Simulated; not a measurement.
# HgBr: from the listed structure to its properties, part 2 of 4

The task, for HgBr: find the equilibrium cell, compute bands, density of states and charges, locate the band edges and the effective masses and compare with the cell as listed.

DFT PBE+D3(BJ), scalar-relativistic, plane waves, PAW. Earlier steps stand in the parts before.

### Step 3. The relaxation

input.yaml reads:

```yaml
crystal:
  lattice:
    - [-2.33, 2.33, 5.56]
    - [2.33, -2.33, 5.56]
    - [2.33, 2.33, -5.56]
  atoms:
    - { symbol: Hg, position: [0.116, 0.116, 0.0] }
    - { symbol: Hg, position: [0.884, 0.884, 0.0] }
    - { symbol: Br, position: [0.347, 0.347, 0.0] }
    - { symbol: Br, position: [0.653, 0.653, 0.0] }
basis:
  ecutwfc: 420
kpoints:
  mp_grid: { grid: [8, 8, 8] }
hamiltonian:
  xc: pbe
  dispersion: d3bj
scf:
  occupations: { method: gaussian, width: 0.02 }
output:
  forces: true
  stress: true
  eigenvalues: true
relax:
  adjacent_minimum: "off"
  f_tol: 0.005
  max_steps: 80
  cell: { stress_tol: 0.05 }
```

Command:

```sh
> dft run input.yaml --threads 1 --pin off --max-ram 2560MiB --backend cpu --events-out ev --progress --plain --runs-dir out
```

What it wrote:

```text
Warning: RAYON_NUM_THREADS=1 ignored (pool sized by the plan → 1); use --threads N
Engine: dft, aarch64-unknown-linux-gnu
Pseudopotentials: kind: paw
Pseudopotential: Hg, paw, valence charge 20, recommended cutoff 420 eV (normal), Hg.paw
Pseudopotential: Br, paw, valence charge 7, recommended cutoff 420 eV (normal), Br.paw
Functional definition: PBE
  parameter kappa = 0.804
  parameter beta = 0.06672455060314922
  exchange = pbe_x(kappa = kappa, mu = beta*pi^2/3)
  correlation = pbe_c(beta = beta)
Crystal: 4 atoms, lattice volume = 120.739 Å³
Basis set: ecut = 420 eV, 2339 PW (Γ), exchange–correlation on 90×90×90 points (8 copies of the dense FFT grid, shifted against one another)
Bands: 33, of which v1, the nominal top of the filled ones, is band 27 counted from 1 (26 counted from 0)
Symmetry: 16 space group operations
Space group: I4/mmm (ITA 139), of the structure as read, at distance tolerance 4.9e-5 Å
k-points: 59 of 512
Non-local potential: Hg, projectors of the file, l = 0: 3, l = 1: 2, l = 2: 2, l = 3: 1
Non-local potential: Br, projectors of the file, l = 0: 2, l = 1: 2, l = 2: 2
PAW form: soft (Blöchl's): semilocal exchange-correlation on the pseudo side does not see the compensation charge
PAW one-centre angular grid: Hg, 590 points (default); XC on 64 Gauss nodes
PAW one-centre angular grid: Br, 110 points (default); XC on 64 Gauss nodes
Initial density: superposition of atomic densities (neutral atoms: chi_scale 0, normalization atom), corrected by the library's trained network
Initial wavefunctions: pseudopotential atomic-orbital guess
Functional: x = pbe(κ = 0.804, μ = 0.2195149727645171), c = pbe(β = 0.06672455060314922)
SCF iter   1: F=—  HF=-33196.075920 eV  |F-HF|=—  |Δ(HF+E_count)|=         —  Δρ=9.56e-4  dr2=1.28e-3  ethr=1.77e-3  ⟨swp⟩=7.5  Hψ=8773  notcnv=0
preconditioner: auto → Resta (q_TF=auto, 2.386 Å⁻¹)  ε∞=4.8  [insulator: Δε(μ)=1.995 eV  Ē_g=10.704 eV  σ=0.020 eV  W_gap=1.00  n_scr=32 (ndim 8)  ℏωp=20.8 eV  f_vac=0.083  D(μ)=0.00/eV (n_scr^D=0)  ε∞_Penn≈4.8]
SCF iter   2: F=—  HF=-33196.078348 eV  |F-HF|=—  |Δ(HF+E_count)|=   2.43e-3  Δρ=5.16e-4  dr2=1.86e-4  ethr=2.36e-6  ⟨swp⟩=3.5  Hψ=5098  notcnv=0  defer=72
SCF iter   3: F=—  HF=-33196.078423 eV  |F-HF|=—  |Δ(HF+E_count)|=   7.58e-5  Δρ=2.42e-4  dr2=4.01e-5  ethr=3.44e-7  ⟨swp⟩=2.1  Hψ=2800  notcnv=0  defer=72
SCF iter   4: F=—  HF=-33196.078390 eV  |F-HF|=—  |Δ(HF+E_count)|=   3.31e-5  Δρ=2.69e-5  dr2=8.89e-7  ethr=7.43e-8  ⟨swp⟩=2.0  Hψ=2974  notcnv=0  defer=72
SCF iter   5: F=—  HF=-33196.078392 eV  |F-HF|=—  |Δ(HF+E_count)|=   1.57e-6  Δρ=8.72e-6  dr2=1.37e-7  ethr=1.65e-9  ⟨swp⟩=2.0  Hψ=2924  notcnv=0  defer=72
SCF iter   6: F=-33196.078392 eV  HF=-33196.078392 eV  |F-HF|=1.18e-8  |Δ(HF+E_count)|=   2.37e-7  Δρ=2.32e-6  dr2=1.05e-8  ethr=1.85e-10  ⟨swp⟩=9.4  Hψ=8441  notcnv=0
SCF 1 converged in 6 iterations: F = -33196.078392 eV  dr2 = 1.05e-8
relax step   1: F+E_penalty+E_count = -33196.07839217 eV  Δ(F+E_penalty+E_count) = +0.000e0 eV  max|allowed force component| = 7.814e-2 eV/Å  Δτ_max = 0.0000 Å  P = +0.766 GPa  Ω = 120.739 Å³  (6 SCF iters, dr2 threshold 1.00e-7 eV, accepted)
Crystal: 4 atoms, lattice volume = 124.696 Å³
Basis set: ecut = 420 eV, 2403 PW (Γ), exchange–correlation on 90×90×90 points (8 copies of the dense FFT grid, shifted against one another)
Initial density: handed on by an earlier stage of this run
Initial wavefunctions: those handed on with the density
iter 1 solved again at ethr=1.03e-5 eV; its pass at ethr=3.10e-3 eV (dr2=5.55e-3 eV) is discarded
SCF iter   1: F=—  HF=-33196.079528 eV  |F-HF|=—  |Δ(HF+E_count)|=         —  Δρ=2.61e-3  dr2=5.72e-3  ethr=1.03e-5  ⟨swp⟩=3.2  Hψ=12155  notcnv=0
preconditioner: auto → Resta (q_TF=auto, 2.373 Å⁻¹)  ε∞=4.7  [insulator: Δε(μ)=2.047 eV  Ē_g=10.593 eV  σ=0.020 eV  W_gap=1.00  n_scr=32 (ndim 8)  ℏωp=20.5 eV  f_vac=0.096  D(μ)=0.00/eV (n_scr^D=0)  ε∞_Penn≈4.7]
SCF iter   2: F=—  HF=-33196.078592 eV  |F-HF|=—  |Δ(HF+E_count)|=   9.36e-4  Δρ=1.47e-3  dr2=1.80e-3  ethr=1.03e-5  ⟨swp⟩=1.0  Hψ=1947  notcnv=0
SCF iter   3: F=—  HF=-33196.078280 eV  |F-HF|=—  |Δ(HF+E_count)|=   3.12e-4  Δρ=1.67e-4  dr2=5.70e-5  ethr=3.33e-6  ⟨swp⟩=2.0  Hψ=2287  notcnv=0
SCF iter   4: F=—  HF=-33196.078224 eV  |F-HF|=—  |Δ(HF+E_count)|=   5.62e-5  Δρ=6.91e-5  dr2=6.54e-6  ethr=1.06e-7  ⟨swp⟩=2.2  Hψ=2893  notcnv=0
SCF iter   5: F=—  HF=-33196.078230 eV  |F-HF|=—  |Δ(HF+E_count)|=   5.68e-6  Δρ=2.50e-5  dr2=6.98e-7  ethr=1.21e-8  ⟨swp⟩=2.0  Hψ=3132  notcnv=0
SCF iter   6: F=-33196.078230 eV  HF=-33196.078230 eV  |F-HF|=5.67e-8  |Δ(HF+E_count)|=   4.17e-7  Δρ=4.37e-6  dr2=2.06e-8  ethr=7.41e-10  ⟨swp⟩=6.5  Hψ=8531  notcnv=0
SCF 2 converged in 6 iterations: F = -33196.078230 eV  dr2 = 2.06e-8
relax step   2: F+E_penalty+E_count = -33196.07823022 eV  Δ(F+E_penalty+E_count) = +1.620e-4 eV  max|allowed force component| = 1.656e-1 eV/Å  Δτ_max = 0.0601 Å  P = -0.300 GPa  Ω = 124.696 Å³  energy of the carried Pulay correction = -7.268e-4 eV  (6 SCF iters, dr2 threshold 4.00e-7 eV, accepted)
Crystal: 4 atoms, lattice volume = 122.904 Å³
Basis set: ecut = 420 eV, 2379 PW (Γ), exchange–correlation on 90×90×90 points (8 copies of the dense FFT grid, shifted against one another)
iter 1 solved again at ethr=1.05e-5 eV; its pass at ethr=3.10e-3 eV (dr2=5.65e-3 eV) is discarded
SCF iter   1: F=—  HF=-33196.083270 eV  |F-HF|=—  |Δ(HF+E_count)|=         —  Δρ=2.77e-3  dr2=5.93e-3  ethr=1.05e-5  ⟨swp⟩=2.7  Hψ=11228  notcnv=0
preconditioner: auto → Resta (q_TF=auto, 2.379 Å⁻¹)  ε∞=4.8  [insulator: Δε(μ)=1.771 eV  Ē_g=10.590 eV  σ=0.020 eV  W_gap=1.00  n_scr=32 (ndim 8)  ℏωp=20.6 eV  f_vac=0.084  D(μ)=0.00/eV (n_scr^D=0)  ε∞_Penn≈4.8]
SCF iter   2: F=—  HF=-33196.082186 eV  |F-HF|=—  |Δ(HF+E_count)|=   1.08e-3  Δρ=1.50e-3  dr2=1.47e-3  ethr=1.05e-5  ⟨swp⟩=1.6  Hψ=2450  notcnv=0
SCF iter   3: F=—  HF=-33196.082074 eV  |F-HF|=—  |Δ(HF+E_count)|=   1.13e-4  Δρ=2.18e-4  dr2=6.38e-5  ethr=2.72e-6  ⟨swp⟩=2.2  Hψ=2957  notcnv=0
SCF iter   4: F=—  HF=-33196.082000 eV  |F-HF|=—  |Δ(HF+E_count)|=   7.39e-5  Δρ=8.00e-5  dr2=1.45e-5  ethr=1.18e-7  ⟨swp⟩=2.6  Hψ=3328  notcnv=0
SCF iter   5: F=—  HF=-33196.081998 eV  |F-HF|=—  |Δ(HF+E_count)|=   2.15e-6  Δρ=1.84e-5  dr2=7.17e-7  ethr=2.69e-8  ⟨swp⟩=2.0  Hψ=2947  notcnv=0
SCF iter   6: F=-33196.081998 eV  HF=-33196.081998 eV  |F-HF|=3.92e-8  |Δ(HF+E_count)|=   5.08e-7  Δρ=4.79e-6  dr2=3.67e-8  ethr=7.41e-10  ⟨swp⟩=6.6  Hψ=8367  notcnv=0
SCF 3 converged in 6 iterations: F = -33196.081998 eV  dr2 = 3.67e-8
relax step   3: F+E_penalty+E_count = -33196.08199819 eV  Δ(F+E_penalty+E_count) = -3.768e-3 eV  max|allowed force component| = 1.513e-1 eV/Å  Δτ_max = 0.0686 Å  P = -0.463 GPa  Ω = 122.904 Å³  energy of the carried Pulay correction = -4.007e-4 eV  (6 SCF iters, dr2 threshold 4.00e-7 eV, accepted)
Crystal: 4 atoms, lattice volume = 122.397 Å³
Basis set: ecut = 420 eV, 2363 PW (Γ), exchange–correlation on 90×90×90 points (8 copies of the dense FFT grid, shifted against one another)
iter 1 solved again at ethr=1.81e-6 eV; its pass at ethr=3.10e-3 eV (dr2=9.78e-4 eV) is discarded
SCF iter   1: F=—  HF=-33196.086779 eV  |F-HF|=—  |Δ(HF+E_count)|=         —  Δρ=1.12e-3  dr2=1.28e-3  ethr=1.81e-6  ⟨swp⟩=3.0  Hψ=10829  notcnv=0
preconditioner: auto → Resta (q_TF=auto, 2.380 Å⁻¹)  ε∞=4.8  [insulator: Δε(μ)=1.923 eV  Ē_g=10.626 eV  σ=0.020 eV  W_gap=1.00  n_scr=32 (ndim 8)  ℏωp=20.7 eV  f_vac=0.086  D(μ)=0.00/eV (n_scr^D=0)  ε∞_Penn≈4.8]
SCF iter   2: F=—  HF=-33196.086519 eV  |F-HF|=—  |Δ(HF+E_count)|=   2.61e-4  Δρ=5.68e-4  dr2=2.48e-4  ethr=1.81e-6  ⟨swp⟩=2.0  Hψ=2689  notcnv=0
SCF iter   3: F=—  HF=-33196.086417 eV  |F-HF|=—  |Δ(HF+E_count)|=   1.02e-4  Δρ=1.02e-4  dr2=7.81e-6  ethr=4.59e-7  ⟨swp⟩=2.0  Hψ=2947  notcnv=0
SCF iter   4: F=—  HF=-33196.086418 eV  |F-HF|=—  |Δ(HF+E_count)|=   1.13e-6  Δρ=2.16e-5  dr2=1.04e-6  ethr=1.45e-8  ⟨swp⟩=3.1  Hψ=3911  notcnv=0
SCF iter   5: F=-33196.086418 eV  HF=-33196.086418 eV  |F-HF|=8.39e-8  |Δ(HF+E_count)|=   2.02e-7  Δρ=8.23e-6  dr2=1.32e-7  ethr=7.41e-10  ⟨swp⟩=6.6  Hψ=8904  notcnv=0
SCF 4 converged in 5 iterations: F = -33196.086418 eV  dr2 = 1.32e-7
relax step   4: F+E_penalty+E_count = -33196.08641824 eV  Δ(F+E_penalty+E_count) = -4.420e-3 eV  max|allowed force component| = 3.801e-3 eV/Å  Δτ_max = 0.0257 Å  P = -0.063 GPa  Ω = 122.397 Å³  energy of the carried Pulay correction = -3.074e-4 eV  (5 SCF iters, dr2 threshold 4.00e-7 eV, accepted)
Crystal: 4 atoms, lattice volume = 121.949 Å³
Basis set: ecut = 420 eV, 2355 PW (Γ), exchange–correlation on 90×90×90 points (8 copies of the dense FFT grid, shifted against one another)
iter 1 solved again at ethr=2.76e-7 eV; its pass at ethr=3.10e-3 eV (dr2=1.49e-4 eV) is discarded
SCF iter   1: F=—  HF=-33196.086654 eV  |F-HF|=—  |Δ(HF+E_count)|=         —  Δρ=1.16e-4  dr2=4.09e-5  ethr=2.76e-7  ⟨swp⟩=3.0  Hψ=9951  notcnv=0
preconditioner: auto → Resta (q_TF=auto, 2.382 Å⁻¹)  ε∞=4.8  [insulator: Δε(μ)=1.906 eV  Ē_g=10.638 eV  σ=0.020 eV  W_gap=1.00  n_scr=32 (ndim 8)  ℏωp=20.7 eV  f_vac=0.084  D(μ)=0.00/eV (n_scr^D=0)  ε∞_Penn≈4.8]
SCF iter   2: F=—  HF=-33196.086653 eV  |F-HF|=—  |Δ(HF+E_count)|=   9.71e-7  Δρ=6.17e-5  dr2=9.91e-6  ethr=7.58e-8  ⟨swp⟩=2.1  Hψ=2377  notcnv=0
SCF iter   3: F=—  HF=-33196.086576 eV  |F-HF|=—  |Δ(HF+E_count)|=   7.65e-5  Δρ=1.47e-5  dr2=4.78e-7  ethr=1.84e-8  ⟨swp⟩=2.1  Hψ=2928  notcnv=0
SCF iter   4: F=—  HF=-33196.086576 eV  |F-HF|=—  |Δ(HF+E_count)|=   3.35e-8  Δρ=4.13e-6  dr2=4.47e-8  ethr=8.85e-10  ⟨swp⟩=2.0  Hψ=2882  notcnv=0
SCF iter   5: F=-33196.086576 eV  HF=-33196.086576 eV  |F-HF|=3.79e-9  |Δ(HF+E_count)|=   2.98e-8  Δρ=1.95e-6  dr2=4.62e-9  ethr=2.18e-11  ⟨swp⟩=5.2  Hψ=7648  notcnv=0
SCF 5 converged in 5 iterations: F = -33196.086576 eV  dr2 = 4.62e-9
relax step   5: F+E_penalty+E_count = -33196.08657608 eV  Δ(F+E_penalty+E_count) = -1.578e-4 eV  max|allowed force component| = 5.276e-3 eV/Å  Δτ_max = 0.0002 Å  P = +0.003 GPa  Ω = 121.949 Å³  energy of the carried Pulay correction = -2.247e-4 eV  (5 SCF iters, dr2 threshold 1.17e-8 eV, accepted)
Crystal: 4 atoms, lattice volume = 121.982 Å³
iter 1 solved again at ethr=2.66e-9 eV; its pass at ethr=3.10e-3 eV (dr2=1.43e-6 eV) is discarded
SCF iter   1: F=—  HF=-33196.086569 eV  |F-HF|=—  |Δ(HF+E_count)|=         —  Δρ=3.24e-5  dr2=8.78e-7  ethr=2.66e-9  ⟨swp⟩=3.0  Hψ=10061  notcnv=0
preconditioner: auto → Resta (q_TF=auto, 2.382 Å⁻¹)  ε∞=4.8  [insulator: Δε(μ)=1.909 eV  Ē_g=10.637 eV  σ=0.020 eV  W_gap=1.00  n_scr=32 (ndim 8)  ℏωp=20.7 eV  f_vac=0.084  D(μ)=0.00/eV (n_scr^D=0)  ε∞_Penn≈4.8]
SCF iter   2: F=—  HF=-33196.086572 eV  |F-HF|=—  |Δ(HF+E_count)|=   2.88e-6  Δρ=1.68e-5  dr2=1.69e-7  ethr=1.63e-9  ⟨swp⟩=2.4  Hψ=2967  notcnv=0
SCF iter   3: F=—  HF=-33196.086572 eV  |F-HF|=—  |Δ(HF+E_count)|=   3.71e-8  Δρ=3.43e-6  dr2=1.22e-8  ethr=3.13e-10  ⟨swp⟩=2.9  Hψ=2958  notcnv=0
SCF iter   4: F=-33196.086572 eV  HF=-33196.086572 eV  |F-HF|=8.73e-11  |Δ(HF+E_count)|=   1.06e-9  Δρ=7.66e-7  dr2=7.16e-10  ethr=3.22e-12  ⟨swp⟩=5.1  Hψ=7515  notcnv=0
SCF 6 converged in 4 iterations: F = -33196.086572 eV  dr2 = 7.16e-10
relax step   6: F+E_penalty+E_count = -33196.08657178 eV  Δ(F+E_penalty+E_count) = +4.298e-6 eV  max|allowed force component| = 7.633e-4 eV/Å  Δτ_max = 0.0003 Å  P = +0.000 GPa  Ω = 121.982 Å³  energy of the carried Pulay correction = -2.308e-4 eV  (4 SCF iters, dr2 threshold 1.74e-9 eV, accepted)
Initial wavefunctions: pseudopotential atomic-orbital guess (no wavefunctions were taken with the density)
iter 1 solved again at ethr=5.30e-7 eV; its pass at ethr=3.10e-3 eV (dr2=2.86e-4 eV) is discarded
SCF iter   1: F=—  HF=-33196.086600 eV  |F-HF|=—  |Δ(HF+E_count)|=         —  Δρ=9.79e-5  dr2=4.13e-7  ethr=5.30e-7  ⟨swp⟩=4.1  Hψ=14568  notcnv=0
eigensolver tolerance schedule: the retry pair's looser diagonalisation over-reported the residual by 691.72 of it (diagonalisation noise at 0.13 of the residual, at the tolerance the schedule requests for it); recorded, not acted on — ethr = c·dr2/N_el stays at c = 1.0e-1
preconditioner: auto → Resta (q_TF=auto, 2.382 Å⁻¹)  ε∞=4.8  [insulator: Δε(μ)=1.909 eV  Ē_g=10.637 eV  σ=0.020 eV  W_gap=1.00  n_scr=32 (ndim 8)  ℏωp=20.7 eV  f_vac=0.085  D(μ)=0.00/eV (n_scr^D=0)  ε∞_Penn≈4.8]
SCF iter   2: F=—  HF=-33196.086774 eV  |F-HF|=—  |Δ(HF+E_count)|=   1.74e-4  Δρ=4.94e-5  dr2=1.01e-7  ethr=7.65e-10  ⟨swp⟩=3.1  Hψ=3905  notcnv=0
SCF iter   3: F=—  HF=-33196.086856 eV  |F-HF|=—  |Δ(HF+E_count)|=   8.23e-5  Δρ=2.76e-6  dr2=1.61e-9  ethr=1.87e-10  ⟨swp⟩=2.0  Hψ=2945  notcnv=0
SCF iter   4: F=—  HF=-33196.086856 eV  |F-HF|=—  |Δ(HF+E_count)|=   1.94e-7  Δρ=3.99e-7  dr2=9.53e-11  ethr=2.99e-12  ⟨swp⟩=2.1  Hψ=3298  notcnv=0
SCF iter   5: F=-33196.086856 eV  HF=-33196.086856 eV  |F-HF|=7.28e-12  |Δ(HF+E_count)|=  1.53e-10  Δρ=7.80e-8  dr2=1.15e-11  ethr=1.00e-12  ⟨swp⟩=5.1  Hψ=7639  notcnv=0
SCF 7 converged in 5 iterations: F = -33196.086856 eV  dr2 = 1.15e-11
relax step   7: F+E_penalty+E_count = -33196.08685604 eV  Δ(F+E_penalty+E_count) = -2.843e-4 eV  max|allowed force component| = 7.579e-4 eV/Å  Δτ_max = 0.0000 Å  P = -0.002 GPa  Ω = 121.982 Å³  stress off target by 3.64e-3 GPa  SCF on the basis re-selected at this cell (its energy is not comparable with the rows above)  (5 SCF iters)
basis re-selected at this cell: Δ(F+E_penalty+E_count) = -2.843e-4 eV, ΔP = -0.002 GPa vs the last step (what re-selecting the basis moved, of the pressure what is left beyond the Pulay correction that the steps carried, after the strain that the cell walked since its last selection, with what the two solves' SCF thresholds leave and, on support functions, any second-order correction that the steps lacked; it is no measure of the basis error at this ecutwfc). This SCF's stress stands 3.64e-3 GPa from its target on what of the cell is left free (relax.cell.stress_tol is 5.00e-2 GPa) and its largest allowed force component is 7.58e-4 eV/Å (relax.f_tol is 5.00e-3 eV/Å): within both
SCF converged after 5 iterations
Free energy (F): -33196.086856 eV
Harris-Foulkes:  -33196.086856 eV  (|F-HF|=7.28e-12)
Internal energy: -33196.086856 eV  (E = F + TS)
E sigma→0 (E₀):  -33196.086856 eV
Fermi energy:    6.831293 eV
--- Per-component energies (eV) ---
  E_band       = -1069.822618
  E_kinetic    = 1473.067258
  E_local      = -7585.181523  (includes V_loc(G=0)·N_el)
  E_nonlocal   = 286.893020
  E_hartree    = 3196.162276
  E_xc         = -967.882202
  E_vxc        = -729.063667  (∫ρ·V_xc dr)
  E_paw        = -24383.341332  (= ΣΔE_a)
  E_vpaw       = -907.864314  (= ΣTr[D̂ρ^β])
  E_aug_tail   = 0.001832  (compensation charges beyond the density's cutoff)
  E_ewald      = -5214.649976
  E_disp       = -1.156209  (pairwise vdW)
  E_smearing   = -0.000000  (= −TS)
  E_closure    = 0.000000  (closes the sum)
  Σ components = -33196.086856   (vs F -33196.086856, Δ=0.00e0)
--- Forces (eV/Å), atoms counted from 1 ---
  atom   1  Hg     0.00000000    -0.00000000     0.00075788
  atom   2  Hg     0.00000000     0.00000000    -0.00075788
  atom   3  Br    -0.00000000    -0.00000000    -0.00028422
  atom   4  Br    -0.00000000    -0.00000000     0.00028422
  max |Σ_I F_I| component: 1.11e-16 eV/Å
--- Stress (GPa, compression-positive) ---
       -0.003642       0.000000       0.000000
        0.000000      -0.003642       0.000000
        0.000000       0.000000       0.000999
  P = ⅓ Tr σ = -0.0021 GPa (-0.021 kbar)
--- Band table (eV; the first three rows and the last of 59) ---
  k-point 0: bands = ["-107.5393", "-107.5330", "-56.1576", "-56.0250", "-55.9563", "-55.9563", "-55.9447", "-55.9447", "-8.2692", "-7.7195", "-1.0505", "0.0433", "0.0433", "0.5906", "0.6115", "0.7371", "0.8314", "0.8370", "0.8370", "1.1507", "2.8381", "3.0790", "3.1084", "4.1874", "4.1874", "4.6411", "4.6411", "8.8061", "11.7763", "11.7763", "12.6240", "13.0255", "14.0081"]
  k-point 1: bands = ["-107.5393", "-107.5330", "-56.1576", "-56.0250", "-55.9563", "-55.9563", "-55.9447", "-55.9447", "-8.2297", "-7.7338", "-1.0452", "0.0095", "0.0393", "0.5745", "0.6048", "0.7262", "0.7347", "0.8461", "0.9250", "1.1133", "2.4939", "2.8948", "3.1646", "4.0982", "4.5908", "4.7013", "5.1893", "8.9061", "10.6193", "11.3368", "13.0748", "13.0871", "13.8471"]
  k-point 2: bands = ["-107.5393", "-107.5330", "-56.1575", "-56.0250", "-55.9564", "-55.9563", "-55.9447", "-55.9447", "-8.1369", "-7.7733", "-1.0349", "-0.0648", "0.0308", "0.5358", "0.6439", "0.6922", "0.7117", "0.8604", "0.9927", "1.0653", "2.1709", "2.7968", "3.4309", "3.8819", "4.4437", "5.2746", "5.2799", "9.1180", "10.3278", "10.8606", "12.3166", "12.7047", "13.3738"]
  k-point 58: bands = ["-107.5393", "-107.5330", "-56.1575", "-56.0250", "-55.9564", "-55.9564", "-55.9447", "-55.9447", "-8.0868", "-7.9028", "-1.0374", "-0.0634", "-0.0634", "0.5416", "0.6576", "0.6675", "0.7837", "0.7874", "1.0678", "1.0678", "1.9767", "3.4369", "3.7257", "3.7257", "4.9052", "4.9052", "5.1558", "8.1799", "11.2508", "12.4829", "13.0752", "13.0752", "14.5017"]
--- Relaxed structure (6 steps of the walk, 6 accepted, 1 SCFs on fresh bases) ---
  F+E_penalty+E_count = -33196.08685604 eV   max|allowed force component| = 7.579e-4 eV/Å   (the final SCF, on the basis selected at the relaxed cell)
  cell:  # Å, volume = 121.9817 Å³
    - [-2.325089847012939, 2.325089847012939, 5.6409871661390545]
    - [2.325089847012939, -2.325089847012939, 5.6409871661390545]
    - [2.325089847012939, 2.325089847012939, -5.6409871661390545]
  atoms:
    - { symbol: Hg, position: [0.11542690663404896, 0.11542690663404896, -1.808142383410763e-34] }
    - { symbol: Hg, position: [0.884573093365951, 0.884573093365951, -1.7048199615015767e-34] }
    - { symbol: Br, position: [0.34544487446083544, 0.34544487446083544, 5.682733205005256e-35] }
    - { symbol: Br, position: [0.6545551255391645, 0.6545551255391645, 2.9446890244118138e-34] }
```

Wall time 63 s (1 thread of Arm Neoverse V2, shared host); peak memory 0.5 GiB.

Relaxation path:

```csv
step,E - E(step 1) (eV/cell),largest force component (eV/Å),pressure (GPa),volume (Å³)
1,0.0000,0.0781,0.77,120.74
2,0.0002,0.1656,-0.30,124.70
3,-0.0036,0.1513,-0.46,122.90
4,-0.0080,0.0038,-0.06,122.40
5,-0.0082,0.0053,0.00,121.95
6,-0.0082,0.0008,0.00,121.98
7,-0.0085,0.0008,0.00,121.98
```

Step 1 is the start. Step 7 repeats the geometry before it on a plane-wave basis chosen anew for that cell, so its energy need not be comparable with the rows above.

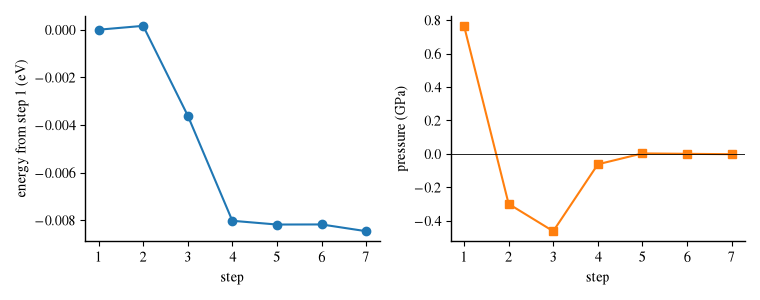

Energy and pressure along the relaxation.

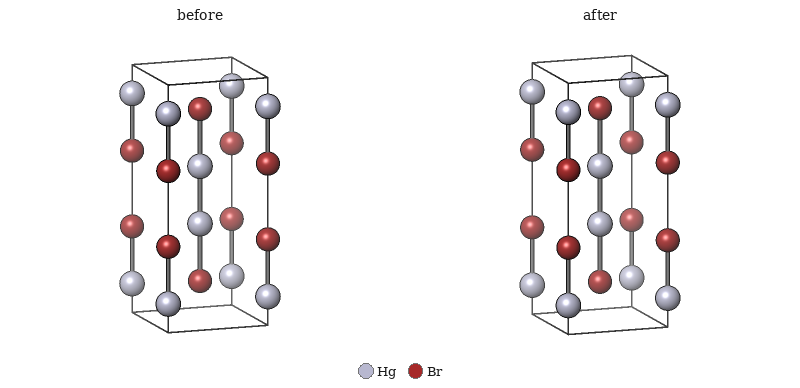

Before and after, at one scale.

Lengths and angles in the start's conventional setting:

|  | before | after | change |
| --- | --- | --- | --- |
| a (Å) | 4.660 | 4.650 | -0.2 % |
| b (Å) | 4.660 | 4.650 | -0.2 % |
| c (Å) | 11.120 | 11.282 | +1.5 % |
| volume (Å³/atom) | 30.18 | 30.50 | +1.0 % |
| shortest distance (Å) | 2.569 | 2.595 | +1.0 % |
| space group (0.01 Å) | I4/mmm | I4/mmm | same |

Forces and stress were held to the start's 16 operations: a distortion of lower symmetry was not tested.

[end of part 2 of 4]
